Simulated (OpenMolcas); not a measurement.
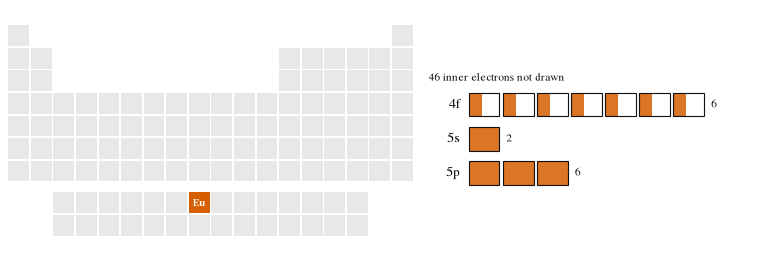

Figure 1. Left, the place of europium in the periodic table; right, the outer shells of the leading configuration of the lowest level: a box for each of the 2l + 1 orbitals, shaded by the share of the shell that is filled, with the electron count at the right.

**Run report: Eu³⁺, multiconfigurational calculation (part 1 of 2)**

- system: Eu³⁺, among 8 point charges of −2 e at 2.58 Å, hexagonal bipyramid (D6h), axial distortion 0.89, whose field is part of the energies.
- method: state-averaged CASSCF, active space 6 electrons in the shell 4f, basis ANO-RCC-VTZP, DKH2 scalar Hamiltonian, spin-orbit coupling by RASSI with atomic mean-field integrals (OpenMolcas)

The input:
```
&GATEWAY
Coord
1

Eu 0.0 0.0 0.0
Basis=ANO-RCC-VTZP
Group=XYZ
NoMove
AngMom=0.0 0.0 0.0
AMFI
XField
4 Angstrom 0
2.580000 0.000000 0.000000 -2.000000
1.290000 2.234346 0.000000 -2.000000
1.290000 -2.234346 0.000000 -2.000000
0.000000 0.000000 2.296200 -2.000000
&SEWARD
&RASSCF
FileOrb=start.orb
Symmetry=1
Spin=7
nActEl=6 0 0
Inactive=15 12
Ras2=0 7
CIRoot=7 7 1
SDav=7
CIMx=300
Iter=120 100
PrWF=0.3
OrbListing=Nothing
MaxOrb=0
>>> COPY $Project.JobIph JOB001
&RASSCF
FileOrb=start.orb
Symmetry=1
Spin=5
nActEl=6 0 0
Inactive=15 12
Ras2=0 7
CIRoot=140 140 1
SDav=140
CIMx=300
Iter=120 100
PrWF=0.3
OrbListing=Nothing
MaxOrb=0
CIOnly
>>> COPY $Project.JobIph JOB002
&RASSCF
FileOrb=start.orb
Symmetry=1
Spin=3
nActEl=6 0 0
Inactive=15 12
Ras2=0 7
CIRoot=162 162 1
SDav=588
CIMx=300
Iter=120 100
PrWF=0.3
OrbListing=Nothing
MaxOrb=0
CIOnly
>>> COPY $Project.JobIph JOB003
&RASSI
NrOfJobIphs=2 7 77
1 2 3 4 5 6 7
1 2 3 4 5 6 7 8 9 10 11 12 13 14 15 16 17 18 19 20 21 22 23 24 25 26 27
28 29 30 31 32 33 34 35 36 37 38 39 40 41 42 43 44 45 46 47 48 49 50 51
52 53 54 55 56 57 58 59 60 61 62 63 64 65 66 67 68 69 70 71 72 73 74 75
76 77
IphNames
JOB001
JOB002
EJob
SpinOrbit
DIPRint=1.0
SOCoupling=1000.0
Subsets=2
Property=9
'ANGMOM' 1 'ANGMOM' 2 'ANGMOM' 3 'MLTPL  1' 1 'MLTPL  1' 2 'MLTPL  1' 3
'AMFI' 1 'AMFI' 2 'AMFI' 3
SOProperty=3
'ANGMOM' 1 'ANGMOM' 2 'ANGMOM' 3
```

The file start.orb holds starting orbitals from an earlier step. A driver script formed the levels outside the program, from RASSI's spin-orbit matrix and the active-space energies, averaged over the components of each term or state.

Hardware: 1 CPU thread, shared host.

The program's output (extracts):
```
--- SEWARD ---
Basis set label: EU.ANO-RCC...8S7P5D3F2G1H.

      Electronic valence basis set:
      ------------------
      Associated Effective Charge  63.000000 au
      Associated Actual Charge     63.000000 au
      Nuclear Model: Point charge

      Shell  nPrim  nBasis  Cartesian Spherical Contaminant
         s      25       8        X
         p      22       7        X
         d      15       5                 X
         f      11       3                 X
         g       4       2                 X
         h       2       1                 X
                  Relativistic Douglas-Kroll-Hess integrals:
                    - DKH order of Hamiltonian: 2
                    - DKH order of Properties : 0
                  Atomic mean-field integrals
--- RASSCF ---
Wave function specifications:
      -----------------------------

      Number of closed shell electrons          54
      Number of electrons in active shells       6
      Max number of holes in RAS1 space          0
      Max nr of electrons in RAS3 space          0
      Number of inactive orbitals               27
      Number of active orbitals                  7
      Number of secondary orbitals              70
      Spin quantum number                      3.0
      State symmetry                             1
Orbital specifications:
      -----------------------

      Symmetry species                           1   2
                                                ag  au
      Frozen orbitals                            0   0
      Inactive orbitals                         15  12
      Active orbitals                            0   7
      RAS1 orbitals                              0   0
      RAS2 orbitals                              0   7
      RAS3 orbitals                              0   0
      Secondary orbitals                        36  34
      Deleted orbitals                           0   0
      Number of basis functions                 51  53
      Number of CSFs                             7
      Number of root(s) required                 7
      Iter CI   SX   CI       RASSCF       Energy    max ROT     max BLB   max BLB  Level Ln srch  Step   QN
          iter iter root      energy       change     param      element    value   shift minimum  type update
 Nr of preliminary CI iterations:   1
      Total energies have been shifted. Add               -10000.00 au
        1   1   14    0  -843.51841127    0.00E+00  -8.85E-02   12  25 2 -3.03E-01*  0.00   0.00    SX    NO
        2   1   17    0  -843.61502928   -9.66E-02*  6.99E-02   15  18 1  1.78E-01*  0.44   0.00    SX    NO
        3   1   16    0  -843.65538180   -4.04E-02*  4.99E-02    7  26 2 -1.23E-01*  0.11   0.00    SX    NO
        4   1   17    0  -843.66546131   -1.01E-02* -4.27E-02   15  18 1  9.33E-02*  0.35   0.00    SX    NO
        5   1   16    0  -843.67488783   -9.43E-03*  1.65E-02    9  25 2  6.99E-02*  0.16   0.58    LS   YES
        6   1   15    0  -843.68617203   -1.13E-02* -3.87E-03    9  25 2  8.41E-03*  0.23   1.10    QN   YES
        7   1   13    0  -843.68626626   -9.42E-05* -4.59E-03   16  22 2  8.43E-04*  0.23   0.97    QN   YES
        8   1   12    0  -843.68626468    1.58E-06*  4.26E-03   16  22 2 -1.01E-03*  0.23   0.45    SX   YES
        9   1   11    0  -843.68626751   -2.82E-06* -1.75E-03   16  22 2  7.01E-04*  0.23   0.61    QN   YES
       10   1    9    0  -843.68626956   -2.05E-06*  1.03E-04   17  20 2 -2.80E-05   0.23   1.00    QN   YES
       11   1    7    0  -843.68626956   -1.52E-09   4.77E-05   17  20 2  2.42E-05   0.23   0.54    QN   YES
      Convergence after 11 iterations
       12   1    7    0  -843.68626957   -3.92E-09   4.77E-05   12  16 2  1.88E-06   0.23   0.54    QN   YES
      Natural orbitals and occupation numbers for root  1
      sym 2:   1.000000   1.000000   1.000000   1.000000   0.000000   1.000000   1.000000
      Natural orbitals and occupation numbers for root  2
      sym 2:  -0.000000   1.000000   1.000000   1.000000   1.000000   1.000000   1.000000
      Natural orbitals and occupation numbers for root  3
      sym 2:   1.000000   1.000000   1.000000   0.000000   1.000000   1.000000   1.000000
::    RASSCF root number  1 Total energy: -10843.68780877
::    RASSCF root number  2 Total energy: -10843.68727200
::    RASSCF root number  3 Total energy: -10843.68721199
::    RASSCF root number  4 Total energy: -10843.68603076
::    RASSCF root number  5 Total energy: -10843.68603076
::    RASSCF root number  6 Total energy: -10843.68476635
::    RASSCF root number  7 Total energy: -10843.68476635
--- RASSCF ---
Wave function specifications:
      -----------------------------

      Number of closed shell electrons          54
      Number of electrons in active shells       6
      Max number of holes in RAS1 space          0
      Max nr of electrons in RAS3 space          0
      Number of inactive orbitals               27
      Number of active orbitals                  7
      Number of secondary orbitals              70
      Spin quantum number                      2.0
      State symmetry                             1
Orbital specifications:
      -----------------------

      Symmetry species                           1   2
                                                ag  au
      Frozen orbitals                            0   0
      Inactive orbitals                         15  12
      Active orbitals                            0   7
      RAS1 orbitals                              0   0
      RAS2 orbitals                              0   7
      RAS3 orbitals                              0   0
      Secondary orbitals                        36  34
      Deleted orbitals                           0   0
      Number of basis functions                 51  53
      Number of CSFs                           140
      Number of root(s) required               140
      Iter CI   SX   CI       RASSCF       Energy    max ROT     max BLB   max BLB  Level Ln srch  Step   QN
          iter iter root      energy       change     param      element    value   shift minimum  type update
 Nr of preliminary CI iterations:   1
        1   1    0    0-10843.46309121    0.00E+00   0.00E+00   14  30 2 -1.79E-02*  0.00   0.00    SX    NO
      Natural orbitals and occupation numbers for root  1
      sym 2:   0.926126   0.893033   0.826750   0.757686   0.780361   0.914841   0.901203
      Natural orbitals and occupation numbers for root  2
      sym 2:   0.909017   0.892541   0.915263   0.784952   0.921587   0.757756   0.818884
      Natural orbitals and occupation numbers for root  3
      sym 2:   0.783747   0.905295   0.902447   0.919972   0.747496   0.838241   0.902801
::    RASSCF root number  1 Total energy: -10843.57593852
::    RASSCF root number  2 Total energy: -10843.57593852
::    RASSCF root number  3 Total energy: -10843.57587943
::    RASSCF root number  4 Total energy: -10843.57587943
::    RASSCF root number  5 Total energy: -10843.57531591
::    RASSCF root number  6 Total energy: -10843.56121517
::    RASSCF root number  7 Total energy: -10843.56121517
::    RASSCF root number  8 Total energy: -10843.56113419
::    RASSCF root number  9 Total energy: -10843.56112096
::    RASSCF root number 10 Total energy: -10843.56076549
::    RASSCF root number 11 Total energy: -10843.56076549
::    RASSCF root number 12 Total energy: -10843.56019236
::    RASSCF root number 13 Total energy: -10843.56019236
::    RASSCF root number 14 Total energy: -10843.56015299
::    RASSCF root number 15 Total energy: -10843.55994546
::    RASSCF root number 16 Total energy: -10843.55934250
::    RASSCF root number 17 Total energy: -10843.55934250
::    RASSCF root number 18 Total energy: -10843.55884201
::    RASSCF root number 19 Total energy: -10843.55884201
::    RASSCF root number 20 Total energy: -10843.55866145
::    RASSCF root number 21 Total energy: -10843.55807210
::    RASSCF root number 22 Total energy: -10843.55807210
::    RASSCF root number 23 Total energy: -10843.55480436
::    RASSCF root number 24 Total energy: -10843.55480436
::    RASSCF root number 25 Total energy: -10843.55434791
::    RASSCF root number 26 Total energy: -10843.55413565
::    RASSCF root number 27 Total energy: -10843.55413564
::    RASSCF root number 28 Total energy: -10843.55362096
::    RASSCF root number 29 Total energy: -10843.55362096
::    RASSCF root number 30 Total energy: -10843.55350803
--- RASSCF ---
Wave function specifications:
      -----------------------------

      Number of closed shell electrons          54
      Number of electrons in active shells       6
      Max number of holes in RAS1 space          0
      Max nr of electrons in RAS3 space          0
      Number of inactive orbitals               27
      Number of active orbitals                  7
      Number of secondary orbitals              70
      Spin quantum number                      1.0
      State symmetry                             1
Orbital specifications:
      -----------------------

      Symmetry species                           1   2
                                                ag  au
      Frozen orbitals                            0   0
      Inactive orbitals                         15  12
      Active orbitals                            0   7
      RAS1 orbitals                              0   0
      RAS2 orbitals                              0   7
      RAS3 orbitals                              0   0
      Secondary orbitals                        36  34
      Deleted orbitals                           0   0
      Number of basis functions                 51  53
      Number of CSFs                           588
      Number of root(s) required               162
      Iter CI   SX   CI       RASSCF       Energy    max ROT     max BLB   max BLB  Level Ln srch  Step   QN
          iter iter root      energy       change     param      element    value   shift minimum  type update
 Nr of preliminary CI iterations:   1
        1   1    0    0-10843.45559049    0.00E+00   0.00E+00   14  30 2 -1.97E-02*  0.00   0.00    SX    NO
      Natural orbitals and occupation numbers for root  1
      sym 2:   0.876771   0.869571   0.868786   0.866915   0.832378   0.871813   0.813767
      Natural orbitals and occupation numbers for root  2
      sym 2:   0.876788   0.868004   0.871712   0.867004   0.832410   0.870320   0.813761
      Natural orbitals and occupation numbers for root  3
      sym 2:   0.876818   0.867688   0.867688   0.864487   0.832900   0.864487   0.825933
::    RASSCF root number  1 Total energy: -10843.48244940
::    RASSCF root number  2 Total energy: -10843.48244940
::    RASSCF root number  3 Total energy: -10843.48244568
::    RASSCF root number  4 Total energy: -10843.47768516
::    RASSCF root number  5 Total energy: -10843.47765123
::    RASSCF root number  6 Total energy: -10843.47765122
::    RASSCF root number  7 Total energy: -10843.47756329
::    RASSCF root number  8 Total energy: -10843.47756329
::    RASSCF root number  9 Total energy: -10843.47749772
::    RASSCF root number 10 Total energy: -10843.47711203
::    RASSCF root number 11 Total energy: -10843.47701946
::    RASSCF root number 12 Total energy: -10843.47701946
::    RASSCF root number 13 Total energy: -10843.47687826
::    RASSCF root number 14 Total energy: -10843.47687826
::    RASSCF root number 15 Total energy: -10843.47685800
::    RASSCF root number 16 Total energy: -10843.47685800
::    RASSCF root number 17 Total energy: -10843.47684841
::    RASSCF root number 18 Total energy: -10843.47684841
::    RASSCF root number 19 Total energy: -10843.47683450
::    RASSCF root number 20 Total energy: -10843.47682731
::    RASSCF root number 21 Total energy: -10843.47682491
::    RASSCF root number 22 Total energy: -10843.47682491
::    RASSCF root number 23 Total energy: -10843.47681371
::    RASSCF root number 24 Total energy: -10843.47680758
::    RASSCF root number 25 Total energy: -10843.47680758
::    RASSCF root number 26 Total energy: -10843.47677330
::    RASSCF root number 27 Total energy: -10843.47330102
::    RASSCF root number 28 Total energy: -10843.47327012
::    RASSCF root number 29 Total energy: -10843.47320115
::    RASSCF root number 30 Total energy: -10843.47320115
```

(Continued in part 2.) Outcome of the run: converged.

The OpenMolcas run behind this needed 1.8 min of wall time on one thread (processor not recorded).
